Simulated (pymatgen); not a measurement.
# Reading strain from powder lines: Sr₅Al₉

Sr₅Al₉, trigonal, space group R3̄m (No. 166), a = 5.881 Å and c = 35.710 Å. Kinematic patterns for Cu Kα radiation (1.5418 Å), computed for this cell and for copies with all axes scaled by −1.0 % and +0.5 %.

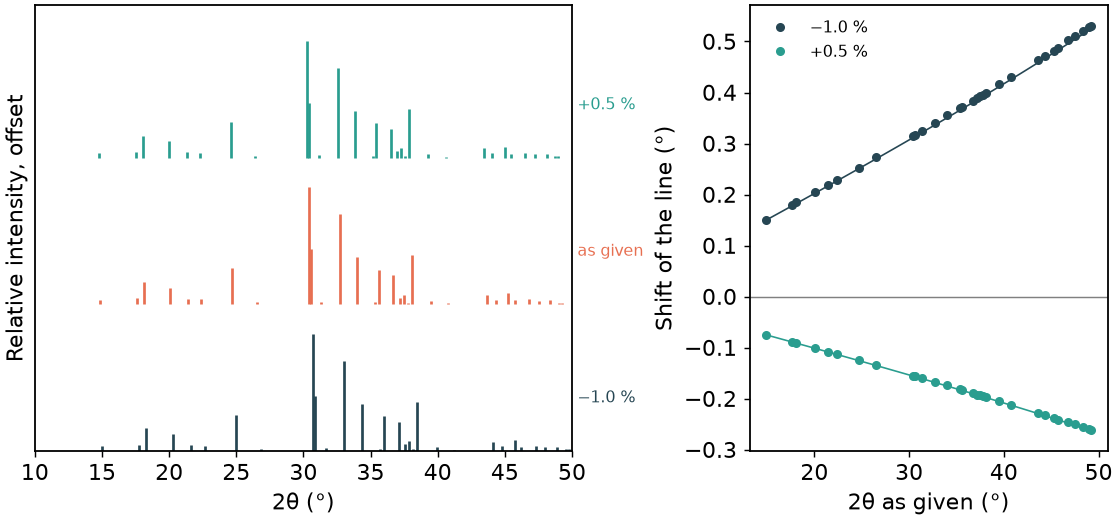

When every axis shrinks by 1.0 %, (006) at 14.88° moves by 0.15° and (1 1 15) at 49.25° by 0.53°. Differentiating Bragg's law gives Δ(2θ) = −2 tan θ · Δd/d (the curves on the right), so the same strain shifts lines at high angles most. That's why lattice constants are best taken from them.

Wall times of the underlying runs (pymatgen, X-ray powder pattern, Sr5Al9): 3 runs, 1.4 s each, on 1 thread of Arm Neoverse V1, shared host.
